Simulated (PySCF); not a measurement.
# Cyanoformaldehyde (C₂HNO): NMR shifts, electronic excitations and K edges in gas and solvents

Aim: compute the NMR shifts, electronic excitations and K edges of Cyanoformaldehyde (C₂HNO) (`N#CC=O`), and see what a dielectric continuum does where one was used.

Computed with PySCF 2.14.0, with density-fitted response routines of our own, on a single molecule, in the gas phase or a continuum. Atoms count from 0, in the outputs and in this text.

**Measured values to compare with.**

From Loos, Lipparini, Boggio-Pasqua, Scemama, Jacquemin (2019), arXiv:1912.04173, literature columns, for the gas: excitation to 1A''(n->pi*) 3.26 eV.

The runs below are set against these values where they give the same quantity.

### 1 The starting structure

5 atoms, charge 0, multiplicity 1; geometry from: GFN2-xTB.

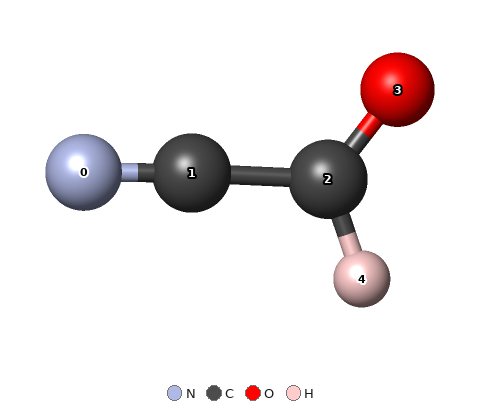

The starting geometry (nitrogen light blue, carbon dark grey, oxygen red, hydrogen pink), atoms numbered.

### 2 Relaxing the molecule at PBE0-D3(BJ)/def2-SVP

Job settings and geometry (Å):

```
{"job": {"xc": "PBE0", "basis": "def2-SVP", "d3": "d3bj", "grid": 1, "kind": "geom"}, "charge": 0, "multiplicity": 1}
N      1.906751    -0.228252     0.569803
C      0.819149    -0.068477     0.251820
C     -0.557180     0.080282    -0.167948
O     -1.195267     1.089680    -0.104060
H     -0.964831    -0.870381    -0.566801
```

The program printed:

```text
step   0  E = -206.34466132  max force = 0.033086
step   1  E = -206.34575722  max force = 0.004629
step   2  E = -206.34555678  max force = 0.005509
step   3  E = -206.34577230  max force = 0.002263
step   4  E = -206.34580019  max force = 0.000391
step   5  E = -206.34579552  max force = 0.001231
step   6  E = -206.34580033  max force = 0.000429
optimisation converged
```

Wall time 14 s (1 thread, shared host).

Relaxation path: (the energy doesn't fall at every step)

```
step  energy from step 0 (eV)  largest force component (eV/Å)
   0                   0.0000                          1.7014
   1                  -0.0298                          0.2380
   2                  -0.0244                          0.2833
   3                  -0.0302                          0.1164
   4                  -0.0310                          0.0201
   5                  -0.0309                          0.0633
   6                  -0.0310                          0.0221
```

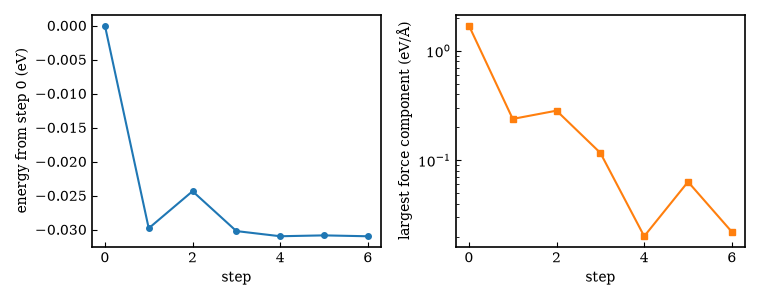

Energy and force, step by step.

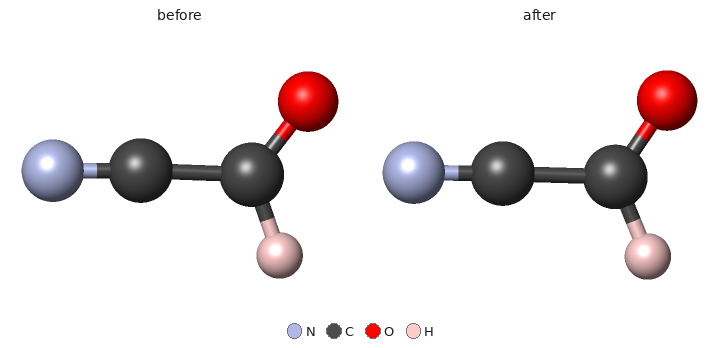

The geometry before (left) and after (right).

Close pairs (by a distance rule), those that changed most:

```
 bond  before (Å)  after (Å)  change (Å)
C1–C2       1.447      1.470      +0.024
N0–C1       1.144      1.158      +0.013
C2–H4       1.109      1.114      +0.005
C2–O3       1.196      1.197      +0.001
```

The next job starts from the end point, and lists it.

```
                         at the end point                 value
  point group (found at 0.08 Å tolerance)                    Cs
rotational constants (GHz, main isotopes)  66.947, 5.025, 4.674
                        dipole moment (D)                  2.34
```

### 3 Nuclear shieldings: PBE0/pcSseg-1 in chloroform

Job settings and geometry (Å):

```
{"job": {"kind": "nmr", "xc": "PBE0", "basis": "pcSseg-1", "solvent": "chloroform", "pop": true}, "charge": 0, "multiplicity": 1}
N      1.906870    -0.224682     0.541808
C      0.802182    -0.080553     0.226708
C     -0.603213     0.075330    -0.176880
O     -1.203645     1.100786    -0.035917
H     -1.053264    -0.843836    -0.616589
```

With the program's defaults for keys left out, this is: GIAO PBE0/pcSseg-1 NMR shielding, non-relativistic, IEF-PCM chloroform.

The program printed:

```text
coarse grid: 4944 points
cycle   1  E = -206.3297008387  dE =  6.184e-01  |g| = 7.798e-01  |ddm| = 2.171e+00
cycle   2  E = -205.8730104921  dE =  4.567e-01  |g| = 1.724e+00  |ddm| = 1.628e+00
cycle   3  E = -206.4530723533  dE = -5.801e-01  |g| = 6.861e-02  |ddm| = 1.189e+00
cycle   4  E = -206.4526025868  dE =  4.698e-04  |g| = 8.157e-02  |ddm| = 7.891e-02
cycle   5  E = -206.4539429512  dE = -1.340e-03  |g| = 1.963e-02  |ddm| = 5.375e-02
cycle   6  E = -206.4540231629  dE = -8.021e-05  |g| = 3.527e-03  |ddm| = 1.544e-02
cycle   7  E = -206.4540255577  dE = -2.395e-06  |g| = 9.746e-04  |ddm| = 2.247e-03
final grid: 49992 points
cycle   8  E = -206.4872798675  dE =  4.140e-06  |g| = 1.036e-02  |ddm| = 1.405e-02
cycle   9  E = -206.4872215587  dE =  5.831e-05  |g| = 2.062e-02  |ddm| = 1.799e-02
cycle  10  E = -206.4872995442  dE = -7.799e-05  |g| = 3.937e-04  |ddm| = 1.223e-02
cycle  11  E = -206.4872995789  dE = -3.477e-08  |g| = 6.122e-05  |ddm| = 3.609e-04
cycle  12  E = -206.4872995798  dE = -8.976e-10  |g| = 1.959e-05  |ddm| = 6.179e-05
converged SCF energy = -206.4872995798

GIAO shielding tensors (ppm)
atom      isotropic    diamagn.    paramagn.     s11        s22        s33       span
  0 N      -41.223     338.316    -379.538   -199.806   -175.626    251.764    451.570
  1 C       65.946     262.639    -196.693    -50.215    -40.202    288.254    338.469
  2 C        8.548     246.279    -237.731   -101.732     29.794     97.582    199.314
  3 O     -425.159     396.787    -821.945  -1154.492   -531.650    410.666   1565.158
  4 H       22.332      25.897      -3.565     20.120     22.661     24.213      4.092
```

Wall time 6.8 s (1 thread, shared host).

The references, computed at this level on geometries of the same kind, shield at (ppm): 1H TMS 31.25, 13C TMS 185.2, 15N NH3 267.8, 17O H2O 341.0. Their shielding less the atom's gives the shift. The references are single molecules in the same continuum, so shifts against H2O, NH3, PH3, H3PO4 or CFCl3 are not on the usual liquid scales and can be off by tens of ppm.

```
atoms                              environment  σ (ppm)  δ (ppm)
   C2                 aldehyde carbonyl carbon      8.5    176.6
   C1                           nitrile carbon     65.9    119.2
   H4  hydrogen on an aldehyde carbonyl carbon    22.33     8.92
   N0                         nitrile nitrogen    -41.2    309.0
   O3                          aldehyde oxygen   -425.2    766.1
```

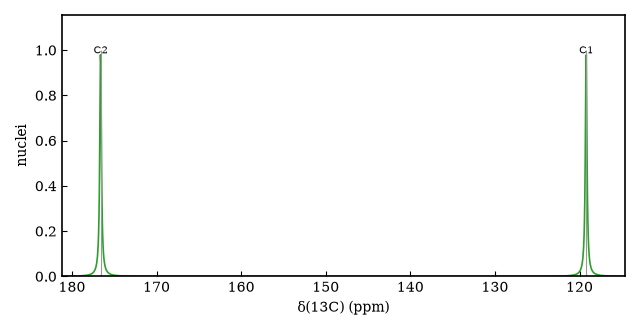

13C lines at the computed shifts, without couplings. Lines are broadened to a width of 0.23 ppm (Lorentzian).

Charges from the same density, by scheme (e):

```
atoms  Mulliken    IAO  Hirshfeld  ESP fit
   N0     -0.25  -0.20      -0.19    -0.41
   C1      0.08   0.11       0.10     0.31
   C2      0.32   0.25       0.18     0.43
   O3     -0.32  -0.33      -0.19    -0.39
```

Mulliken charges:

```
atom  value (e)
  N0      -0.25
  C1       0.08
  C2       0.32
  O3      -0.32
  H4       0.17
```

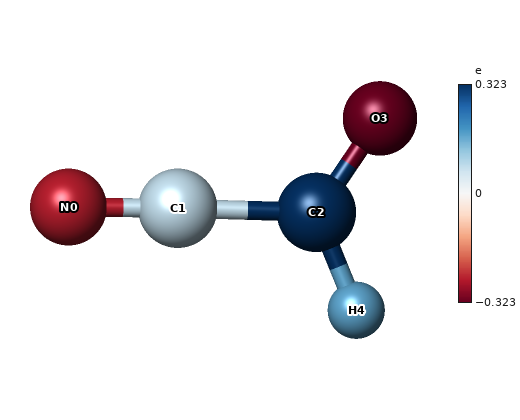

Mulliken charges, as colours on the atoms.

Mayer bond orders: N0–C1 2.99, C1–C2 0.91, C2–O3 2.02.

### 4 NMR shieldings: PBE0/pcSseg-1 in cyclohexane

Job settings and geometry (Å):

```
{"job": {"kind": "nmr", "xc": "PBE0", "basis": "pcSseg-1", "solvent": "cyclohexane", "pop": false}, "charge": 0, "multiplicity": 1}
N      1.906870    -0.224682     0.541808
C      0.802182    -0.080553     0.226708
C     -0.603213     0.075330    -0.176880
O     -1.203645     1.100786    -0.035917
H     -1.053264    -0.843836    -0.616589
```

Method: GIAO PBE0/pcSseg-1 NMR shielding, non-relativistic, IEF-PCM cyclohexane.

The program printed:

```text
coarse grid: 4944 points
cycle   1  E = -206.3204483907  dE =  6.276e-01  |g| = 7.947e-01  |ddm| = 2.171e+00
cycle   2  E = -205.8086545116  dE =  5.118e-01  |g| = 1.808e+00  |ddm| = 1.763e+00
cycle   3  E = -206.4499693514  dE = -6.413e-01  |g| = 7.145e-02  |ddm| = 1.302e+00
cycle   4  E = -206.4494301331  dE =  5.392e-04  |g| = 8.495e-02  |ddm| = 8.148e-02
cycle   5  E = -206.4508707486  dE = -1.441e-03  |g| = 2.227e-02  |ddm| = 5.708e-02
cycle   6  E = -206.4509754151  dE = -1.047e-04  |g| = 3.984e-03  |ddm| = 1.746e-02
cycle   7  E = -206.4509784741  dE = -3.059e-06  |g| = 1.068e-03  |ddm| = 2.565e-03
final grid: 49992 points
cycle   8  E = -206.4842391986  dE =  5.215e-06  |g| = 1.066e-02  |ddm| = 1.423e-02
cycle   9  E = -206.4841726486  dE =  6.655e-05  |g| = 2.173e-02  |ddm| = 1.912e-02
cycle  10  E = -206.4842600467  dE = -8.740e-05  |g| = 4.245e-04  |ddm| = 1.326e-02
cycle  11  E = -206.4842600850  dE = -3.826e-08  |g| = 1.232e-04  |ddm| = 3.813e-04
cycle  12  E = -206.4842600854  dE = -3.598e-10  |g| = 1.198e-04  |ddm| = 1.242e-04
cycle  13  E = -206.4842600884  dE = -3.040e-09  |g| = 1.048e-05  |ddm| = 7.511e-05
cycle  14  E = -206.4842600884  dE = -2.814e-11  |g| = 3.764e-06  |ddm| = 1.269e-05
converged SCF energy = -206.4842600884

GIAO shielding tensors (ppm)
atom      isotropic    diamagn.    paramagn.     s11        s22        s33       span
  0 N      -47.121     337.726    -384.847   -209.001   -182.803    250.442    459.443
  1 C       66.260     262.808    -196.548    -49.236    -40.211    288.227    337.463
  2 C       10.675     246.395    -235.720    -99.588     33.949     97.664    197.252
  3 O     -437.586     396.396    -833.982  -1177.931   -543.712    408.884   1586.815
  4 H       22.387      26.164      -3.777     20.248     22.588     24.325      4.077
```

Wall time 3.7 s (1 thread, shared host).

In short: δ C2 174.1, C1 118.6, N0 314.0, O3 775.9, H4 8.87 ppm.

### 5 Excited states and response: CAM-B3LYP/def2-SVPD

Job settings and geometry (Å):

```
{"job": {"kind": "uv", "xc": "CAM-B3LYP", "basis": "def2-SVPD", "dynamic": true, "nstates": 6, "ntriplets": 0}, "charge": 0, "multiplicity": 1}
N      1.906870    -0.224682     0.541808
C      0.802182    -0.080553     0.226708
C     -0.603213     0.075330    -0.176880
O     -1.203645     1.100786    -0.035917
H     -1.053264    -0.843836    -0.616589
```

Level: TDDFT CAM-B3LYP/def2-SVPD, vertical, gas phase, core orbitals frozen in the response.

The program printed:

```text
coarse grid: 4944 points
cycle   1  E = -206.2897748156  dE =  6.401e-01  |g| = 8.734e-01  |ddm| = 2.975e+00
cycle   2  E = -205.8928588345  dE =  3.969e-01  |g| = 1.718e+00  |ddm| = 2.255e+00
cycle   3  E = -206.4599933863  dE = -5.671e-01  |g| = 6.301e-02  |ddm| = 1.490e+00
cycle   4  E = -206.4604044741  dE = -4.111e-04  |g| = 4.652e-02  |ddm| = 1.154e-01
cycle   5  E = -206.4608020315  dE = -3.976e-04  |g| = 1.827e-02  |ddm| = 5.474e-02
cycle   6  E = -206.4608679923  dE = -6.596e-05  |g| = 4.310e-03  |ddm| = 1.931e-02
cycle   7  E = -206.4608732295  dE = -5.237e-06  |g| = 8.781e-04  |ddm| = 9.054e-03
final grid: 49992 points
cycle   8  E = -206.5019821464  dE = -9.166e-06  |g| = 2.106e-03  |ddm| = 2.935e-02
cycle   9  E = -206.5019808558  dE =  1.291e-06  |g| = 3.488e-03  |ddm| = 4.640e-03
cycle  10  E = -206.5019830754  dE = -2.220e-06  |g| = 1.336e-04  |ddm| = 2.665e-03
cycle  11  E = -206.5019830806  dE = -5.123e-09  |g| = 9.425e-05  |ddm| = 2.583e-04
cycle  12  E = -206.5019830820  dE = -1.415e-09  |g| = 6.441e-05  |ddm| = 1.636e-04
cycle  13  E = -206.5019830830  dE = -9.829e-10  |g| = 9.726e-06  |ddm| = 5.549e-05
converged SCF energy = -206.5019830830

Static polarisability (au): isotropic 30.890, principal 21.069 27.399 44.201

Singlet excitations
state   eV       nm        f      main configurations
  1   3.8547    321.6   0.00056   H->L 0.97
  2   5.8516    211.9   0.00000   H-2->L 0.96
  3   6.6894    185.3   0.09999   H-1->L 0.81, H-2->L+1 0.09
  4   7.3636    168.4   0.01090   H-3->L 0.95
  5   7.8232    158.5   0.00066   H->L+1 0.88
  6   7.9598    155.8   0.00006   H-1->L+1 0.62, H-1->L+2 0.31
```

Wall time 6.3 s (1 thread, shared host).

The orbitals next to the gap, with their largest atomic shares:

```
orbital      eV                      atoms
 HOMO−3  -13.13           N0 80 %, C1 16 %
 HOMO−2  -12.29   N0 51 %, C1 40 %, C2 5 %
 HOMO−1  -12.17  N0 44 %, C1 35 %, O3 15 %
   HOMO  -10.83   O3 66 %, C2 16 %, H4 8 %
   LUMO   -2.02  C2 32 %, O3 31 %, N0 17 %
 LUMO+1    0.73  C1 29 %, C2 26 %, N0 22 %
 LUMO+2    1.25  C1 39 %, N0 22 %, C2 20 %
```

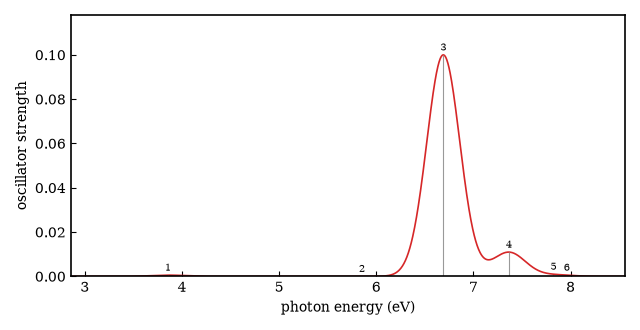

Absorption spectrum from the 6 singlet states computed; above the last one it falls off for lack of states. Lines are broadened to a width of 0.40 eV (Gaussian).

Ground-state properties from the same run:

```
           property  computed
  dipole moment (D)      2.54
polarisability (Å³)      4.58
 HOMO–LUMO gap (eV)      8.81
      −ε(HOMO) (eV)     10.83
C6 with itself (au)       414
```

Measured excitation energies, for comparison:

```
       state    eV            kind
1A''(n->pi*)  3.26  0-0 transition
```

Sources: gas; Loos, Lipparini, Boggio-Pasqua, Scemama, Jacquemin (2019), arXiv:1912.04173, literature columns.

(Continued in part 2 of 2.)
